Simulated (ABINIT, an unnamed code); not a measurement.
# SiC (Moissanite): G0W0 with ABINIT, start to end, part 2 of 3

Wanted: ground state, empty states, screening and self-energy for SiC (Moissanite).

ABINIT 10.8.3.22 (patched build); LDA and many-body steps on it, plane waves. Known limits of the many-body steps: not at the basis limit; coarse k mesh.

So far. Step 2 (Ground state): The gap is indirect, with the least direct gap 1.77 eV higher.

## Step 3: Bands along the symmetry lines

Level of this step: DFT, LDA, plane waves, norm-conserving pseudopotentials (ABINIT).

The cheap functional maps the bands first; the places of the edges decide which points the dearer methods must see.

File run.abi:

```
acell 3*1.0 Angstrom
rprim 
  3.075999999976 0.000000000005 0.000000000000
  -1.537999999993 2.663894142018 0.000000000000
  0.000000000000 0.000000000000 5.048000000000
ntypat 2
znucl 14 6
natom 4
typat 1 1 2 2
xred 
  0.333333333333 0.666666666667 0.000000000000
  0.666666666667 0.333333333333 0.500000000000
  0.333333333333 0.666666666667 0.385000000000
  0.666666666667 0.333333333333 0.885000000000
pp_dirpath "pseudos"
pseudos "Si.upf, C.upf"
ecut 37
iscf -2
irdden 1
kptopt 0
nkpt 75
kpt 
  0.00000000 0.00000000 0.00000000
  0.06250000 0.00000000 0.00000000
  0.12500000 0.00000000 0.00000000
  0.18750000 0.00000000 0.00000000
  0.25000000 0.00000000 0.00000000
  0.31250000 0.00000000 0.00000000
  0.37500000 0.00000000 0.00000000
  0.43750000 0.00000000 0.00000000
  0.50000000 0.00000000 0.00000000
  0.47916667 0.04166667 0.00000000
  0.45833333 0.08333333 0.00000000
  0.43750000 0.12500000 0.00000000
  0.41666666 0.16666666 0.00000000
  0.39583333 0.20833333 0.00000000
  0.37500000 0.25000000 0.00000000
  0.35416666 0.29166666 0.00000000
  0.33333333 0.33333333 0.00000000
  0.29166666 0.29166666 0.00000000
  0.25000000 0.25000000 0.00000000
  0.20833333 0.20833333 0.00000000
  0.16666666 0.16666666 0.00000000
  0.12500000 0.12500000 0.00000000
  0.08333333 0.08333333 0.00000000
  0.04166667 0.04166667 0.00000000
  0.00000000 0.00000000 0.00000000
  0.00000000 0.00000000 0.06250000
  0.00000000 0.00000000 0.12500000
  0.00000000 0.00000000 0.18750000
  0.00000000 0.00000000 0.25000000
  0.00000000 0.00000000 0.31250000
  0.00000000 0.00000000 0.37500000
  0.00000000 0.00000000 0.43750000
  0.00000000 0.00000000 0.50000000
  0.06250000 0.00000000 0.50000000
  0.12500000 0.00000000 0.50000000
  0.18750000 0.00000000 0.50000000
  0.25000000 0.00000000 0.50000000
  0.31250000 0.00000000 0.50000000
  0.37500000 0.00000000 0.50000000
  0.43750000 0.00000000 0.50000000
  0.50000000 0.00000000 0.50000000
  0.47916667 0.04166667 0.50000000
  0.45833333 0.08333333 0.50000000
  0.43750000 0.12500000 0.50000000
  0.41666666 0.16666666 0.50000000
  0.39583333 0.20833333 0.50000000
  0.37500000 0.25000000 0.50000000
  0.35416666 0.29166666 0.50000000
  0.33333333 0.33333333 0.50000000
  0.29166666 0.29166666 0.50000000
  0.25000000 0.25000000 0.50000000
  0.20833333 0.20833333 0.50000000
  0.16666666 0.16666666 0.50000000
  0.12500000 0.12500000 0.50000000
  0.08333333 0.08333333 0.50000000
  0.04166667 0.04166667 0.50000000
  0.00000000 0.00000000 0.50000000
  0.50000000 0.00000000 0.50000000
  0.50000000 0.00000000 0.43750000
  0.50000000 0.00000000 0.37500000
  0.50000000 0.00000000 0.31250000
  0.50000000 0.00000000 0.25000000
  0.50000000 0.00000000 0.18750000
  0.50000000 0.00000000 0.12500000
  0.50000000 0.00000000 0.06250000
  0.50000000 -0.00000000 0.00000000
  0.33333333 0.33333333 0.50000000
  0.33333333 0.33333333 0.43750000
  0.33333333 0.33333333 0.37500000
  0.33333333 0.33333333 0.31250000
  0.33333333 0.33333333 0.25000000
  0.33333333 0.33333333 0.18750000
  0.33333333 0.33333333 0.12500000
  0.33333333 0.33333333 0.06250000
  0.33333333 0.33333333 0.00000000
istwfk *1
nband 15
nbdbuf 2
tolwfr 1e-08
nstep 40
prtwf 0
prtvol 0
indata_prefix "in"
outdata_prefix "out"
tmpdata_prefix "tmp"
```

The run is started by

```console
$ abinit run.abi > log
```

Numbers of over 12 decimals in the logs are rounded to 6 here.

The log of the run:

```text
.Version 10.8.3.22 of ABINIT. v10.8.2 released Aug 2026.

 Symmetries : space group P6_3 m c (#186); Bravais hP (primitive hexag.)
[... echo of the input left out ...]
== DATASET  1 ==================================================================
-   mpi_nproc: 1, omp_nthreads: -1 (-1 if OMP is not activated)

--- !DatasetInfo
iteration_state: {dtset: 1, }
dimensions: {natom: 4, nkpt: 75, mband: 15, nsppol: 1, nspinor: 1, nspden: 1, mpw: 3033, }
cutoff_energies: {ecut:  37.0, pawecutdg:  -1.0, }
electrons: {nelect:   1.60000000E+01, charge:   0.00000000E+00, occopt:   1.00000000E+00, tsmear:   1.00000000E-02, }

 Real(R)+Recip(G) space primitive vectors, cartesian coordinates (Bohr,Bohr^-1):
 R(1)=  5.8127976  0.0000000  0.0000000  G(1)=  0.1720342  0.0993240  0.0000000
 R(2)= -2.9063988  5.0340304  0.0000000  G(2)=  0.0000000  0.1986480  0.0000000
 R(3)=  0.0000000  0.0000000  9.5393375  G(3)=  0.0000000  0.0000000  0.1048291
 Unit cell volume ucvol=  2.7913818E+02 bohr^3
 Angles (23,13,12)=  9.00000000E+01  9.00000000E+01  1.20000000E+02 degrees

 getcut: wavevector=  0.0000  0.0000  0.0000  ngfft=  32  32  54
         ecut(hartree)=     37.000   => boxcut(ratio)=   2.01048

--- Pseudopotential description ------------------------------------------------
- Si Generated using ONCVPSP code by D. R. Hamann
- 14.00000   4.00000  180309                  znucl, zion, pspdat
12 -1012 2 -1 1510                            pspcod,pspxc,lmax,lloc,mmax
     nproj     2     2     2
  pspatm : epsatm=    6.67003958
         --- l  ekb(1:nproj) -->
             0    5.565958    0.856966
             1    2.726111    0.629828
             2   -2.124804   -0.444604
 pspatm: atomic psp has been read  and splines computed

- C Generated using ONCVPSP code by D. R. Hamann
-  6.00000   4.00000  180309                  znucl, zion, pspdat
12 -1012 1 -1 1234                            pspcod,pspxc,lmax,lloc,mmax
     nproj     2     2     0
  pspatm : epsatm=    4.35103003
         --- l  ekb(1:nproj) -->
[...]
pspatm: atomic psp has been read  and splines computed

--------------------------------------------------------------------------------

================================================================================
 prteigrs : about to open file out_EIG
 Non-SCF case, kpt    1 (  0.00000  0.00000  0.00000), residuals and eigenvalues=
  2.58E-09  2.79E-09  8.47E-09  1.66E-09  9.88E-09  1.27E-09  9.38E-09  4.70E-09
  6.71E-09  6.55E-09  7.28E-09  9.61E-09  4.33E-09  8.08E-09  1.18E-07
 -3.0269E-01 -1.7224E-01 -4.8163E-02  2.1498E-01  2.1498E-01  2.6212E-01
  2.6212E-01  2.7216E-01  4.4056E-01  4.9390E-01  5.0767E-01  5.0767E-01
[...]
Non-SCF case, kpt    2 (  0.06250  0.00000  0.00000), residuals and eigenvalues=
  2.77E-09  3.29E-09  5.00E-09  6.75E-09  6.42E-09  4.70E-09  8.43E-09  2.51E-09
[...]
Non-SCF case, kpt   74 (  0.33333  0.33333  0.06250), residuals and eigenvalues=
[...]
Non-SCF case, kpt   75 (  0.33333  0.33333  0.00000), residuals and eigenvalues=
[...]
-1.3474E-01 -1.3474E-01  1.5955E-02  3.3790E-02  3.3790E-02  1.2031E-01
  1.2329E-01  1.2329E-01  3.5382E-01  5.6105E-01  5.8651E-01  5.8651E-01
[...]
--- !ResultsGS
iteration_state: {dtset: 1, }
comment   : Summary of ground state results
lattice_vectors:
- [  5.8127976,   0.0000000,   0.0000000, ]
- [ -2.9063988,   5.0340304,   0.0000000, ]
- [  0.0000000,   0.0000000,   9.5393375, ]
lattice_lengths: [   5.81280,    5.81280,    9.53934, ]
lattice_angles: [ 90.000,  90.000, 120.000, ] # degrees, (23, 13, 12)
lattice_volume:   2.7913818E+02
convergence: {deltae:  0.000E+00, res2:  0.000E+00, residm:  9.994E-09, diffor:  0.000E+00, }
etotal    :  -2.06308825E+01
entropy   :   0.00000000E+00
fermie    :   2.72164904E-01
cartesian_stress_tensor: null
pressure_GPa: null
xred      :
- [  3.3333E-01,   6.6667E-01,   0.0000E+00, Si]
- [  6.6667E-01,   3.3333E-01,   5.0000E-01, Si]
- [  3.3333E-01,   6.6667E-01,   3.8500E-01,  C]
- [  6.6667E-01,   3.3333E-01,   8.8500E-01,  C]
cartesian_forces: null
force_length_stats: {min: null, max: null, mean: null, }

 Integrated electronic density in atomic spheres:
 ------------------------------------------------
 Atom  Sphere_radius  Integrated_density
[...]
================================================================================

 ----iterations are completed or convergence reached----

 Mean square residual over all n,k,spin=   53.196E-10; max=  99.936E-10
 reduced coordinates (array xred) for    4 atoms
[...]
0.333333333333      0.666666666667      0.385000000000
       0.666666666667      0.333333333333      0.885000000000

 cartesian coordinates (angstrom) at end:
    1     -3.33e-12     1.775929     0.000000
    2      1.538000     0.887965     2.524000
    3     -3.33e-12     1.775929     1.943480
    4      1.538000     0.887965     4.467480
 length scales=  1.889726125908  1.889726125908  1.889726125908 bohr
              =  1.000000000000  1.000000000000  1.000000000000 angstroms
 prteigrs : about to open file out_EIG
 Eigenvalues (hartree) for nkpt=  75  k points:
 kpt#   1, nband= 15, wtk=  1.00000, kpt=  0.0000  0.0000  0.0000 (reduced coord)
[...]
kpt#   2, nband= 15, wtk=  1.00000, kpt=  0.0625  0.0000  0.0000 (reduced coord)
[...]
kpt#   3, nband= 15, wtk=  1.00000, kpt=  0.1250  0.0000  0.0000 (reduced coord)
[...]
kpt#  74, nband= 15, wtk=  1.00000, kpt=  0.3333  0.3333  0.0625 (reduced coord)
  -0.13437   -0.13437    0.01661    0.03066    0.03066    0.11850    0.12730    0.12730
   0.35690    0.56058    0.57423    0.57423    0.61965    0.61965    0.69424
 kpt#  75, nband= 15, wtk=  1.00000, kpt=  0.3333  0.3333  0.0000 (reduced coord)
  -0.13474   -0.13474    0.01596    0.03379    0.03379    0.12031    0.12329    0.12329
   0.35382    0.56105    0.58651    0.58651    0.61282    0.61282    0.69027

== END DATASET(S) ==============================================================
================================================================================

 -outvars: echo values of variables after computation  --------
            nband          15
             nkpt          75
          spgroup         186
 [... the other variables as echoed above ...]

 Calculation completed.
```

Numbers from this step:

- gap: 2.222 eV
- k of the valence top: 0, 0, 0
- k of the conduction bottom: 0.3333, 0.3333, 0
- least direct gap: 3.994 eV

The gap is 2.222 eV, as in the run before at this level.

Electronic bands along the path, in eV, zero at the top of the highest filled band; v1 is the highest filled band, c1 the lowest empty one:

```tsv
point	v4	v3	v2	v1	c1	c2	c3	c4
Γ	-1.56	-0.27	-0.27	0.00	4.58	6.03	6.41	6.41
M	-5.45	-3.55	-3.29	-1.49	2.50	4.13	6.68	7.14
K	-6.49	-4.13	-4.05	-4.05	2.22	7.86	8.55	8.55
Γ	-1.56	-0.27	-0.27	0.00	4.58	6.03	6.41	6.41
A	-0.96	-0.96	-0.96	-0.96	5.65	5.65	7.08	7.08
L	-2.69	-2.69	-2.34	-2.34	3.11	3.11	4.90	4.90
H	-5.89	-5.89	-1.76	-1.76	4.77	4.77	5.87	5.87
A	-0.96	-0.96	-0.96	-0.96	5.65	5.65	7.08	7.08
jump to L	-2.69	-2.69	-2.34	-2.34	3.11	3.11	4.90	4.90
M	-5.45	-3.55	-3.29	-1.49	2.50	4.13	6.68	7.14
jump to H	-5.89	-5.89	-1.76	-1.76	4.77	4.77	5.87	5.87
K	-6.49	-4.13	-4.05	-4.05	2.22	7.86	8.55	8.55
```

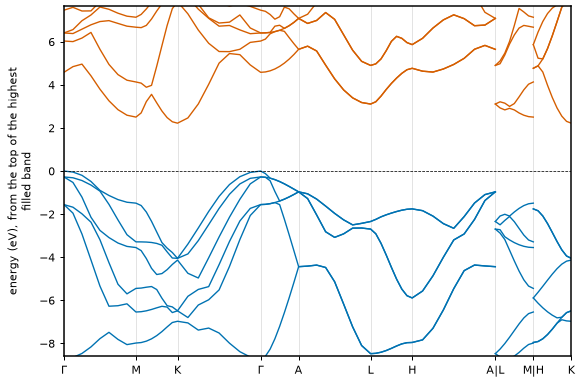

Electronic bands along the path; lines of filled and empty bands in two colours.

## Step 4: Empty states on the mesh, 3×3×2 mesh, 143 bands

The sums over transitions need many empty states on a uniform mesh; this step solves for them.

File run.abi:

```
acell 3*1.0 Angstrom
rprim 
  3.075999999976 0.000000000005 0.000000000000
  -1.537999999993 2.663894142018 0.000000000000
  0.000000000000 0.000000000000 5.048000000000
ntypat 2
znucl 14 6
natom 4
typat 1 1 2 2
xred 
  0.333333333333 0.666666666667 0.000000000000
  0.666666666667 0.333333333333 0.500000000000
  0.333333333333 0.666666666667 0.385000000000
  0.666666666667 0.333333333333 0.885000000000
pp_dirpath "pseudos"
pseudos "Si.upf, C.upf"
ecut 37
ngkpt 3 3 2
nshiftk 1
shiftk 0 0 0
kptopt 1
chksymbreak 0
iscf -2
irdden 1
istwfk *1
nband 143
nbdbuf 12
tolwfr 1e-09
nstep 60
prtvol 0
indata_prefix "in"
outdata_prefix "out"
tmpdata_prefix "tmp"
```

The run is started by

```console
$ abinit run.abi > log
```

The log of the run:

```text
.Version 10.8.3.22 of ABINIT. v10.8.2 released Aug 2026.

 Symmetries : space group P6_3 m c (#186); Bravais hP (primitive hexag.)
[... echo of the input left out ...]
== DATASET  1 ==================================================================
-   mpi_nproc: 1, omp_nthreads: -1 (-1 if OMP is not activated)

--- !DatasetInfo
iteration_state: {dtset: 1, }
dimensions: {natom: 4, nkpt: 6, mband: 143, nsppol: 1, nspinor: 1, nspden: 1, mpw: 3018, }
cutoff_energies: {ecut:  37.0, pawecutdg:  -1.0, }
electrons: {nelect:   1.60000000E+01, charge:   0.00000000E+00, occopt:   1.00000000E+00, tsmear:   1.00000000E-02, }

 Real(R)+Recip(G) space primitive vectors, cartesian coordinates (Bohr,Bohr^-1):
 R(1)=  5.8127976  0.0000000  0.0000000  G(1)=  0.1720342  0.0993240  0.0000000
 R(2)= -2.9063988  5.0340304  0.0000000  G(2)=  0.0000000  0.1986480  0.0000000
 R(3)=  0.0000000  0.0000000  9.5393375  G(3)=  0.0000000  0.0000000  0.1048291
 Unit cell volume ucvol=  2.7913818E+02 bohr^3
 Angles (23,13,12)=  9.00000000E+01  9.00000000E+01  1.20000000E+02 degrees

 getcut: wavevector=  0.0000  0.0000  0.0000  ngfft=  32  32  54
         ecut(hartree)=     37.000   => boxcut(ratio)=   2.01048

--- Pseudopotential description ------------------------------------------------
- Si Generated using ONCVPSP code by D. R. Hamann
- 14.00000   4.00000  180309                  znucl, zion, pspdat
12 -1012 2 -1 1510                            pspcod,pspxc,lmax,lloc,mmax
     nproj     2     2     2
  pspatm : epsatm=    6.67003958
         --- l  ekb(1:nproj) -->
             0    5.565958    0.856966
             1    2.726111    0.629828
             2   -2.124804   -0.444604
 pspatm: atomic psp has been read  and splines computed

- C Generated using ONCVPSP code by D. R. Hamann
-  6.00000   4.00000  180309                  znucl, zion, pspdat
12 -1012 1 -1 1234                            pspcod,pspxc,lmax,lloc,mmax
     nproj     2     2     0
  pspatm : epsatm=    4.35103003
         --- l  ekb(1:nproj) -->
[...]
pspatm: atomic psp has been read  and splines computed

--------------------------------------------------------------------------------

================================================================================
 prteigrs : about to open file out_EIG
 Non-SCF case, kpt    1 (  0.00000  0.00000  0.00000), residuals and eigenvalues=
  2.58E-11  8.36E-10  3.73E-10  1.15E-10  3.07E-10  1.72E-10  5.00E-10  4.41E-10
  2.92E-10  2.11E-10  2.65E-10  7.38E-10  5.05E-10  1.35E-10  1.87E-10  1.02E-10
  1.03E-10  5.89E-10  3.72E-10  3.79E-10  7.58E-10  2.53E-10  1.51E-10  1.04E-10
[...]
2.20E-08  3.03E-08  9.35E-08  8.86E-06  9.92E-05  2.81E-04  2.42E-03
 -3.0269E-01 -1.7224E-01 -4.8163E-02  2.1498E-01  2.1498E-01  2.6212E-01
  2.6212E-01  2.7216E-01  4.4056E-01  4.9390E-01  5.0767E-01  5.0767E-01
  5.4654E-01  5.8860E-01  5.8860E-01  6.8274E-01  6.8959E-01  6.8959E-01
[...]
3.9922E+00  3.9922E+00  4.0048E+00  4.0048E+00  4.0082E+00  4.0190E+00
  4.1442E+00  4.1525E+00  4.1750E+00  4.1750E+00  4.2713E+00  4.2979E+00
  4.2979E+00  4.4934E+00  4.4935E+00  4.5478E+00  4.6288E+00
 prteigrs : prtvol=0 or 1, do not print more k-points.

--- !ResultsGS
iteration_state: {dtset: 1, }
comment   : Summary of ground state results
lattice_vectors:
- [  5.8127976,   0.0000000,   0.0000000, ]
- [ -2.9063988,   5.0340304,   0.0000000, ]
- [  0.0000000,   0.0000000,   9.5393375, ]
lattice_lengths: [   5.81280,    5.81280,    9.53934, ]
lattice_angles: [ 90.000,  90.000, 120.000, ] # degrees, (23, 13, 12)
lattice_volume:   2.7913818E+02
convergence: {deltae:  0.000E+00, res2:  0.000E+00, residm:  9.889E-10, diffor:  0.000E+00, }
etotal    :  -2.06308825E+01
entropy   :   0.00000000E+00
fermie    :   2.72164904E-01
cartesian_stress_tensor: null
pressure_GPa: null
xred      :
- [  3.3333E-01,   6.6667E-01,   0.0000E+00, Si]
- [  6.6667E-01,   3.3333E-01,   5.0000E-01, Si]
- [  3.3333E-01,   6.6667E-01,   3.8500E-01,  C]
- [  6.6667E-01,   3.3333E-01,   8.8500E-01,  C]
cartesian_forces: null
force_length_stats: {min: null, max: null, mean: null, }

 Integrated electronic density in atomic spheres:
 ------------------------------------------------
 Atom  Sphere_radius  Integrated_density
[...]
================================================================================

 ----iterations are completed or convergence reached----

 Mean square residual over all n,k,spin=   33.540E-11; max=  98.889E-11
 reduced coordinates (array xred) for    4 atoms
[...]
0.333333333333      0.666666666667      0.385000000000
       0.666666666667      0.333333333333      0.885000000000

 cartesian coordinates (angstrom) at end:
    1     -3.33e-12     1.775929     0.000000
    2      1.538000     0.887965     2.524000
    3     -3.33e-12     1.775929     1.943480
    4      1.538000     0.887965     4.467480
 length scales=  1.889726125908  1.889726125908  1.889726125908 bohr
              =  1.000000000000  1.000000000000  1.000000000000 angstroms
 prteigrs : about to open file out_EIG
 Eigenvalues (hartree) for nkpt=   6  k points:
 kpt#   1, nband=143, wtk=  0.05556, kpt=  0.0000  0.0000  0.0000 (reduced coord)
[...]
3.90150    3.90150    3.92816    3.97612    3.97612    3.98830    3.99223    3.99223
   4.00476    4.00476    4.00821    4.01902    4.14424    4.15247    4.17501    4.17501
   4.27128    4.29790    4.29790    4.49344    4.49351    4.54784    4.62885
 prteigrs : prtvol=0 or 1, do not print more k-points.

== END DATASET(S) ==============================================================
================================================================================

 -outvars: echo values of variables after computation  --------
            nband         143
             nkpt           6
          spgroup         186
 [... the other variables as echoed above ...]

 Calculation completed.
```

Numbers from this step:

| Property | Result |
| --- | --- |
| gap | 2.222 eV |
| k of the valence top | 0, 0, 0 |
| k of the conduction bottom | 0.3333, 0.3333, 0 |
| least direct gap | 4.311 eV |
| k points computed | 6 |
| lowest point of the top converged band, above the valence top | 101.6631 eV |

On this mesh the gap is 2.222 eV.

## Step 5: Screening, 3×3×2 mesh, 131 bands, screening to 217.7 eV

The RPA dielectric matrix is built and inverted for each q.

This step: RPA screening on LDA, plane waves, norm-conserving pseudopotentials.

run.abi, as its differences from that of step 4:

```diff
@@ -22,10 +22,11 @@
 chksymbreak 0
-iscf -2
-irdden 1
 istwfk *1
-nband 143
-nbdbuf 12
-tolwfr 1e-09
-nstep 60
-prtvol 0
+occopt 1
+irdwfk 1
+optdriver 3
+nband 131
+ecuteps 8
+inclvkb 2
+awtr 1
+symchi 1
 indata_prefix "in"
```

The run is started by

```console
$ abinit run.abi > log
```

The log of the run:

```text
.Version 10.8.3.22 of ABINIT. v10.8.2 released Aug 2026.

 Symmetries : space group P6_3 m c (#186); Bravais hP (primitive hexag.)
[... echo of the input left out ...]
== DATASET  1 ==================================================================
-   mpi_nproc: 1, omp_nthreads: -1 (-1 if OMP is not activated)

--- !DatasetInfo
iteration_state: {dtset: 1, }
dimensions: {natom: 4, nkpt: 6, mband: 131, nsppol: 1, nspinor: 1, nspden: 1, mpw: 3018, }
cutoff_energies: {ecut:  37.0, pawecutdg:  -1.0, }
electrons: {nelect:   1.60000000E+01, charge:   0.00000000E+00, occopt:   1.00000000E+00, tsmear:   1.00000000E-02, }

 SCREENING: Calculation of the susceptibility and dielectric matrices

 Based on a program developped by R.W. Godby, V. Olevano, G. Onida, and L. Reining.
 Incorporated in ABINIT by V. Olevano, G.-M. Rignanese, and M. Torrent.
.Using double precision arithmetic ; gwpc =  8

[... cell and pseudopotentials left out ...]
--------------------------------------------------------------------------------

 ==== K-mesh for the wavefunctions ====
 Number of points in the irreducible wedge :     6
[... list of points left out ...]
 Together with 12 symmetry operations and time-reversal symmetry
 yields    18 points in the full Brillouin Zone.

 ==== Q-mesh for the screening function ====
 Number of points in the irreducible wedge :     6
[... list of points left out ...]
 Together with 12 symmetry operations and time-reversal symmetry
 yields    18 points in the full Brillouin Zone.

 setmesh: FFT mesh size selected  =    24x   24x   40
          total number of points  =        23040

 vcoul_init : cutoff-mode = AUXILIARY_FUNCTION
 q-points for optical limit:   1
     1)      0.000010    0.000020    0.000030

- screening: taking advantage of time-reversal symmetry
- Maximum band index for partially occupied states nbvw = 8
- Remaining bands to be divided among processors   nbcw = 123
- Number of bands treated by each node ~123

 Number of electrons calculated from density =   16.0000; Expected =   16.0000
 average of density, n =  0.057319
 r_s =    1.6089
 omega_plasma =   23.0944 [eV]

 calculating chi0 at frequencies [eV] :
  1    0.000000E+00    0.000000E+00
  2    0.000000E+00    2.309436E+01

--------------------------------------------------------------------------------
  q-point number  1        q = ( 0.000000, 0.000000, 0.000000) [r.l.u.]
--------------------------------------------------------------------------------
[... chi0 elements left out ...]
 For q-point:  0.000010 0.000020 0.000030
  dielectric constant =   8.7972
  dielectric constant without local fields =   9.6390

  Average fulfillment of the sum rule on Im[epsilon] for q-point    1 :     87.68  [%]
[... wings left out ...]
  q-point number  2        q = ( 0.333333, 0.000000, 0.000000) [r.l.u.]
--------------------------------------------------------------------------------
[... chi0 elements left out ...]
  Average fulfillment of the sum rule on Im[epsilon] for q-point    2 :     90.25  [%]

 [... 4 further q-points ...]
```

Numbers from this step:

- ε∞ with local fields, on this mesh, along the program's q direction: 8.797
- the same without local fields: 9.639
- plasma frequency: 23.09 eV
- plane waves in the screening matrix: 313

Local fields lower ε∞ by 9 %. On a Γ-centred mesh this coarse the value itself is usually too large, while a short band sum pulls it down.

(Continued in part 3 of 3.)

[Paths, hosts, dates, memory and timing lines, banners, echoed tables and standing remarks are left out of the program output.]

[Logs are printed without paths, hosts, clocks, repeated set-up lines and the standing remarks that a program may print on its own settings, such as how far it seeks lower states.]

[Runs of the session that timed out or met a known fault of the program may be left out.]

[Hosts, paths, dates, database ids (printed as entryN), source tags and the programs' standing remarks are cut or masked in the printed files.]

[G0W0 gaps are taken among the corrected bands and points alone; a level outside them can change the order at an edge.]

[Where the unnamed code stands beside ABINIT at settings called matched, ABINIT's density can come from a denser mesh and the files from another edition; pairs whose starting gaps differed by over 0.03 eV were left out, so agreement reads better than it is.]
